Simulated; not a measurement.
Run report: Mg2Sn, phonon calculation

- system: Mg2Sn (Fm-3m, 3 atoms in the cell)
- method: DFT, r2SCAN, PAW with the program's default frozen-core files, scalar-relativistic; harmonic phonons by finite displacements, no spin polarisation

The structure derives from an entry of the Crystallography Open Database. It belongs to a series of runs on one base structure; here: zone-centre phonons by PAW under 4 GPa.

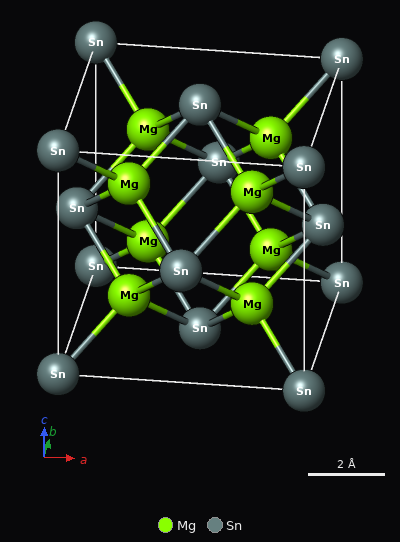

*The structure (ball-and-stick view of the cell 4 times as large as that of the calculation, set on its symmetry axes, seen at an oblique angle).*

Near neighbours in the crystal (not all of them lie inside the picture): Mg has 4 Sn at 2.86 Å; Sn has 8 Mg at 2.86 Å.

**Input file**
```yaml
crystal:
  lattice:
    - [3.29773784991, 3.29773784991, 0.0]
    - [-3.29773784991, 3.29773784991, 0.0]
    - [0.0, 3.29773784991, 3.29773784991]
  atoms:
    - { symbol: Mg, position: [0.25, 0.75, 0.5] }
    - { symbol: Mg, position: [0.75, 0.25, 0.5] }
    - { symbol: Sn, position: [0.0, 0.0, 0.0] }
kpoints:
  mp_grid: { grid: [10, 10, 10] }
scf:
  occupations: { method: fixed }
hamiltonian:
  xc: r2scan
  pseudopotentials: { kind: paw }
phonons:
  supercell: [1, 1, 1]
```

Hardware: 1 thread of Intel Xeon (Granite Rapids), 64 GiB of memory available, shared host.

Launch command:
```bash
dft run input.yaml --threads 1 --pin off --max-ram 3072MiB --backend cpu --events-out ev --progress --plain --runs-dir out
```

**The program's output**
```
Engine: dft, x86_64-unknown-linux-gnu
Pseudopotentials: kind: paw
Pseudopotential: Mg, paw, valence charge 10, recommended cutoff 500 eV (meta_gga), Mg.paw
Pseudopotential: Sn, paw, valence charge 14, recommended cutoff 500 eV (meta_gga), Sn.paw
Functional definition: r2SCAN
  parameter k0 = 0.174
  parameter k1 = 0.065
  parameter a1 = 4.9479
  exchange = r2scan_x(k0 = k0, k1 = k1, a1 = a1)
  correlation = r2scan_c
Crystal: 3 atoms, lattice volume = 71.726 Å³
Basis set: ecut = 500 eV, 1837 PW (Γ), exchange–correlation on 180×180×180 points (125 copies of the dense FFT grid, shifted against one another)
Bands: 21, of which v1, the nominal top of the filled ones, is band 17 counted from 1 (16 counted from 0)
Symmetry: 48 space group operations
k-points: 47 of 1000
Non-local potential: Mg, projectors of the file, l = 0: 3, l = 1: 2, l = 2: 1
Non-local potential: Sn, projectors of the file, l = 0: 2, l = 1: 2, l = 2: 2, l = 3: 2
PAW form: soft (Blöchl's): semilocal exchange-correlation on the pseudo side does not see the compensation charge
PAW frozen core: Mg, regenerated for the run's functional (the file was generated under x = pbe(κ = 0.804, μ = 0.2195149727645171), c = pbe(β = 0.06672455060314922))
PAW frozen core: Sn, regenerated for the run's functional (the file was generated under x = pbe(κ = 0.804, μ = 0.2195149727645171), c = pbe(β = 0.06672455060314922))
PAW one-centre angular grid: Mg, 302 points (default); XC on 224 Gauss nodes
PAW one-centre angular grid: Sn, 590 points (default); XC on 249 of its mesh's 2787 points in the sphere
Initial density: superposition of atomic densities (neutral atoms: chi_scale 0, normalization atom), corrected by the library's trained network
Initial wavefunctions: pseudopotential atomic-orbital guess
Functional: x = r2scan, c = r2scan; τ floored in thin density (d = 2e-4 eV/Å³)
SCF iter   1: F=—  HF=-9892.144507 eV  |F-HF|=—  |Δ(HF+E_count)|=         —  Δρ=5.94e-3  dr2=1.06e-2  dr2_τ=6.88e-3  ethr=1.77e-3  ⟨swp⟩=5.0  Hψ=4105  notcnv=0  defer=65
preconditioner: auto → none  [insulator: Δε(μ)=0.247 eV  Ē_g=7.588 eV  n_scr=14 (ndim 8)  ℏωp=12.4 eV  f_vac=0.037  ε∞_Penn≈3.7]
SCF iter   2: F=—  HF=-9892.172325 eV  |F-HF|=—  |Δ(HF+E_count)|=   2.78e-2  Δρ=1.84e-3  dr2=1.49e-3  dr2_τ=5.29e-5  ethr=3.13e-5  ⟨swp⟩=3.0  Hψ=2364  notcnv=0  defer=87
SCF iter   3: F=—  HF=-9892.172623 eV  |F-HF|=—  |Δ(HF+E_count)|=   2.98e-4  Δρ=3.84e-4  dr2=1.23e-4  dr2_τ=3.76e-6  ethr=4.40e-6  ⟨swp⟩=2.0  Hψ=1888  notcnv=0  defer=86
SCF iter   4: F=—  HF=-9892.172650 eV  |F-HF|=—  |Δ(HF+E_count)|=   2.72e-5  Δρ=1.15e-4  dr2=8.92e-6  dr2_τ=1.66e-7  ethr=3.61e-7  ⟨swp⟩=2.0  Hψ=1509  notcnv=0  defer=84
SCF iter   5: F=—  HF=-9892.172648 eV  |F-HF|=—  |Δ(HF+E_count)|=   1.52e-6  Δρ=1.69e-5  dr2=1.80e-7  dr2_τ=9.25e-9  ethr=2.62e-8  ⟨swp⟩=2.0  Hψ=1410  notcnv=0  defer=3
SCF iter   6: F=—  HF=-9892.172650 eV  |F-HF|=—  |Δ(HF+E_count)|=   1.45e-6  Δρ=3.66e-6  dr2=4.16e-9  dr2_τ=3.84e-10  ethr=5.29e-10  ⟨swp⟩=3.0  Hψ=1786  notcnv=0
SCF iter   7: F=—  HF=-9892.172650 eV  |F-HF|=—  |Δ(HF+E_count)|=   1.26e-8  Δρ=3.39e-7  dr2=9.84e-11  dr2_τ=3.38e-12  ethr=1.22e-11  ⟨swp⟩=3.0  Hψ=1789  notcnv=0
SCF iter   8: F=-9892.172650 eV  HF=-9892.172650 eV  |F-HF|=0.00e0  |Δ(HF+E_count)|=  5.46e-12  Δρ=3.90e-8  dr2=8.81e-13  dr2_τ=1.26e-14  ethr=1.00e-12  ⟨swp⟩=6.8  Hψ=4365  notcnv=0
SCF 1 converged in 8 iterations: F = -9892.172650 eV  dr2 = 8.81e-13
  greatest PAW one-centre occupation: 1.000 electrons in one spin orbital (limit 2), on the Mg atom at site 1 (counted from 0), in its partial waves of l = 0
Initial density: handed on by an earlier stage of this run
Initial wavefunctions: those handed on with the density
iter 1 solved again at ethr=1.00e-12 eV; its pass at ethr=3.10e-3 eV (dr2=9.35e-13 eV) is discarded
SCF iter   1: F=—  HF=-9892.172650 eV  |F-HF|=—  |Δ(HF+E_count)|=         —  Δρ=3.89e-8  dr2=8.77e-13  dr2_τ=1.26e-14  ethr=1.00e-12  ⟨swp⟩=2.3  Hψ=4120  notcnv=0
preconditioner: auto → none  [insulator: Δε(μ)=0.331 eV  Ē_g=7.594 eV  n_scr=14 (ndim 8)  ℏωp=12.4 eV  f_vac=0.030  ε∞_Penn≈3.7]
SCF iter   2: F=-9892.172650 eV  HF=-9892.172650 eV  |F-HF|=0.00e0  |Δ(HF+E_count)|=  3.64e-12  Δρ=2.09e-8  dr2=1.86e-13  dr2_τ=3.56e-15  ethr=1.00e-12  ⟨swp⟩=3.8  Hψ=2490  notcnv=0
SCF 2 converged in 2 iterations: F = -9892.172650 eV  dr2 = 1.86e-13
Symmetry: 8 space group operations
k-points: 102 of 1000 (time reversal used)
iter 1 solved again at ethr=6.17e-8 eV; its pass at ethr=3.10e-3 eV (dr2=2.10e-5 eV) is discarded
SCF iter   1: F=—  HF=-9892.172632 eV  |F-HF|=—  |Δ(HF+E_count)|=         —  Δρ=5.53e-5  dr2=4.61e-6  dr2_τ=1.15e-7  ethr=6.17e-8  ⟨swp⟩=3.0  Hψ=9924  notcnv=0  defer=188
SCF iter   2: F=—  HF=-9892.172630 eV  |F-HF|=—  |Δ(HF+E_count)|=   1.61e-6  Δρ=2.00e-5  dr2=2.22e-7  dr2_τ=2.78e-8  ethr=1.36e-8  ⟨swp⟩=2.0  Hψ=3060  notcnv=0  defer=29
SCF iter   3: F=—  HF=-9892.172630 eV  |F-HF|=—  |Δ(HF+E_count)|=   3.86e-8  Δρ=8.62e-6  dr2=4.11e-8  dr2_τ=2.02e-9  ethr=6.54e-10  ⟨swp⟩=2.0  Hψ=3028  notcnv=0  defer=1
SCF iter   4: F=—  HF=-9892.172631 eV  |F-HF|=—  |Δ(HF+E_count)|=   6.84e-8  Δρ=1.56e-6  dr2=1.06e-9  dr2_τ=4.43e-11  ethr=1.21e-10  ⟨swp⟩=3.0  Hψ=3814  notcnv=0  defer=1
SCF iter   5: F=—  HF=-9892.172631 eV  |F-HF|=—  |Δ(HF+E_count)|=   2.57e-9  Δρ=1.60e-7  dr2=7.99e-12  dr2_τ=7.53e-13  ethr=3.13e-12  ⟨swp⟩=3.0  Hψ=3993  notcnv=0  defer=1
SCF iter   6: F=-9892.172631 eV  HF=-9892.172631 eV  |F-HF|=1.82e-12  |Δ(HF+E_count)|=  7.28e-12  Δρ=1.80e-8  dr2=2.27e-13  dr2_τ=1.69e-14  ethr=1.00e-12  ⟨swp⟩=6.0  Hψ=8829  notcnv=0
SCF 3 converged in 6 iterations: F = -9892.172631 eV  dr2 = 2.27e-13
  greatest PAW one-centre occupation: 1.000 electrons in one spin orbital (limit 2), on the Mg atom at site 0 (counted from 0), in its partial waves of l = 0
Symmetry: 4 space group operations
k-points: 171 of 1000 (time reversal used)
iter 1 solved again at ethr=7.60e-9 eV; its pass at ethr=3.10e-3 eV (dr2=2.58e-6 eV) is discarded
SCF iter   1: F=—  HF=-9892.172636 eV  |F-HF|=—  |Δ(HF+E_count)|=         —  Δρ=3.90e-5  dr2=2.21e-6  dr2_τ=8.37e-8  ethr=7.60e-9  ⟨swp⟩=3.0  Hψ=17559  notcnv=0  defer=178
preconditioner: auto → none  [insulator: Δε(μ)=0.328 eV  Ē_g=7.594 eV  n_scr=14 (ndim 8)  ℏωp=12.4 eV  f_vac=0.030  ε∞_Penn≈3.7]
SCF iter   2: F=—  HF=-9892.172636 eV  |F-HF|=—  |Δ(HF+E_count)|=   2.00e-7  Δρ=1.39e-5  dr2=1.16e-7  dr2_τ=1.14e-8  ethr=6.50e-9  ⟨swp⟩=2.0  Hψ=5085  notcnv=0  defer=178
SCF iter   3: F=—  HF=-9892.172636 eV  |F-HF|=—  |Δ(HF+E_count)|=   1.01e-7  Δρ=5.53e-6  dr2=1.54e-8  dr2_τ=1.12e-9  ethr=3.42e-10  ⟨swp⟩=2.0  Hψ=5065  notcnv=0  defer=178
SCF iter   4: F=—  HF=-9892.172636 eV  |F-HF|=—  |Δ(HF+E_count)|=   2.87e-8  Δρ=1.57e-6  dr2=1.08e-9  dr2_τ=5.04e-11  ethr=4.54e-11  ⟨swp⟩=3.0  Hψ=6350  notcnv=0  defer=178
SCF iter   5: F=—  HF=-9892.172636 eV  |F-HF|=—  |Δ(HF+E_count)|=   2.62e-9  Δρ=1.46e-7  dr2=9.27e-12  dr2_τ=5.53e-13  ethr=3.19e-12  ⟨swp⟩=2.4  Hψ=5647  notcnv=0  defer=178
SCF iter   6: F=-9892.172636 eV  HF=-9892.172636 eV  |F-HF|=3.64e-12  |Δ(HF+E_count)|=  1.27e-11  Δρ=2.80e-8  dr2=2.26e-13  dr2_τ=2.40e-14  ethr=1.00e-12  ⟨swp⟩=6.0  Hψ=15185  notcnv=0
SCF 4 converged in 6 iterations: F = -9892.172636 eV  dr2 = 2.26e-13
SCF converged after 2 iterations
Free energy (F): -9892.172650 eV
Harris-Foulkes:  -9892.172650 eV  (|F-HF|=0.00e0)
Internal energy: -9892.172650 eV  (E = F + TS)
E sigma→0 (E₀):  -9892.172650 eV
Fermi energy:    7.690775 eV
--- Per-component energies (eV) ---
  E_band       = -838.024250
  E_kinetic    = 340.508291
  E_local      = -4287.104063  (includes V_loc(G=0)·N_el)
  E_nonlocal   = 159.120374
  E_hartree    = 1788.108415
  E_xc         = -429.411286
  E_vxc        = -184.182854  (∫ρ·V_xc dr)
  E_paw        = -4753.955877  (= ΣΔE_a)
  E_vpaw       = -454.411526  (= ΣTr[D̂ρ^β])
  E_aug_tail   = -0.000004  (compensation charges beyond the density's cutoff)
  E_vtau       = 11.828697  (kinetic-family band-sum trace: ∫τ·v_τ [+ j·A + Jᵃ·Aᵃ] dr)
  E_ewald      = -2710.121403
  E_core_change = 0.682904  (= ΣΔE_core)
  E_smearing   = -0.000000  (= −TS)
  E_closure    = -0.000000  (closes the sum)
  Σ components = -9892.172650   (vs F -9892.172650, Δ=0.00e0)
--- Forces (eV/Å), atoms counted from 1 ---
  atom   1  Mg     0.00000000     0.00000000     0.00000000
  atom   2  Mg     0.00000000     0.00000000    -0.00000000
  atom   3  Sn    -0.00000000    -0.00000000     0.00000000
  max |Σ_I F_I| component: 7.40e-17 eV/Å
--- Band table (eV; the first three rows and the last of 47) ---
  k-point 0: bands = ["-71.6884", "-71.6866", "-36.7925", "-36.7925", "-36.7925", "-36.7822", "-36.7822", "-36.7822", "-13.8595", "-13.8595", "-13.8595", "-13.8064", "-13.8064", "-2.1604", "7.6908", "7.6908", "7.6908", "10.1645", "10.2299", "10.2299", "10.2299"]
  k-point 1: bands = ["-71.6884", "-71.6867", "-36.7926", "-36.7926", "-36.7913", "-36.7834", "-36.7821", "-36.7821", "-13.8600", "-13.8585", "-13.8585", "-13.8067", "-13.8059", "-2.0364", "6.9502", "7.2443", "7.2443", "9.8312", "10.8700", "10.8700", "10.8876"]
  k-point 2: bands = ["-71.6882", "-71.6868", "-36.7928", "-36.7928", "-36.7882", "-36.7866", "-36.7819", "-36.7819", "-13.8614", "-13.8559", "-13.8559", "-13.8075", "-13.8046", "-1.6734", "5.6859", "6.5014", "6.5014", "9.1301", "10.1808", "12.1541", "12.1541"]
  k-point 46: bands = ["-71.6875", "-71.6875", "-36.7941", "-36.7938", "-36.7874", "-36.7874", "-36.7811", "-36.7810", "-13.8572", "-13.8569", "-13.8496", "-13.8075", "-13.8036", "-0.1298", "3.4136", "3.8671", "5.0390", "10.3418", "10.8451", "11.8102", "12.1728"]
--- Phonons: 2 displaced members + reference (amplitude 0.0025 Å, Σ member SCF iterations 12) ---
  symmetry images taken by strict's conditions (phonons.symmetry_images: auto; settled by no image being taken that strict refuses)
  ASR residual: 2.365e-4 → 0.000e0 eV/Å²; symmetrization residual: 8.814e-5 eV/Å²
  largest component of a force at the reference: 3.7e-17 eV/Å
  ASR residual per site (eV/Å²): 2.36e-4 2.36e-4 1.98e-4
  Γ frequencies (cm⁻¹): 0.00 0.00 0.00 220.11 220.11 220.11 249.43 249.43 249.43
  density of states and harmonic sums: on the 16×16×19 q-mesh, interpolated from the force constants of a 1×1×1 supercell (no non-analytic term)
  largest difference from the sums on the solved wave vectors: F 5.30e-1 eV, S 7.88e-4 and C_V 2.58e-4 eV/K
  zero-point energy: 0.101915 eV/cell   skipped modes (ω ≤ 0): 3   left out of the sums: 6.85e-5 of the cell's modes: C_V's classical limit lies that fraction below 3 k_B per atom; for a crystal, a wire or a layer, F and S can be off by more, and a phonons.interpolated_qmesh denser along its periods is the remedy for the sampling
```

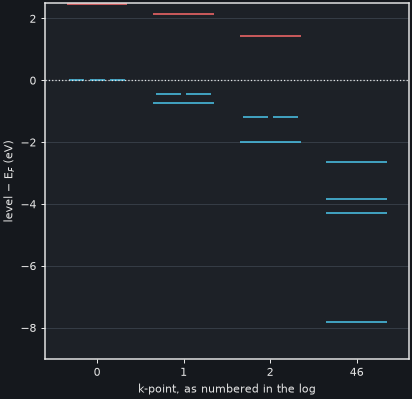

*Kohn–Sham levels near the Fermi level (dotted) at the few k-points that the log prints; levels within 0.02 eV of each other stand side by side.*

Among these points the highest filled and lowest empty levels are 1.44 eV apart; the gap on the full mesh, 0.33 eV, has an edge at a point that isn't printed.

**Results in brief**

| quantity | value |
| --- | --- |
| outcome | converged |
| space group (tolerance 0.01 Å) | Fm-3m (225) |
| electrons treated | 34 |
| free energy | −9892.1726 eV |
| Fermi energy | 7.691 eV |
| gap on the k-point mesh | 0.33 eV |
| largest force (length of the vector) | under 0.001 eV/Å |
| wall time | 37 s |
| peak memory | 0.99 GiB |
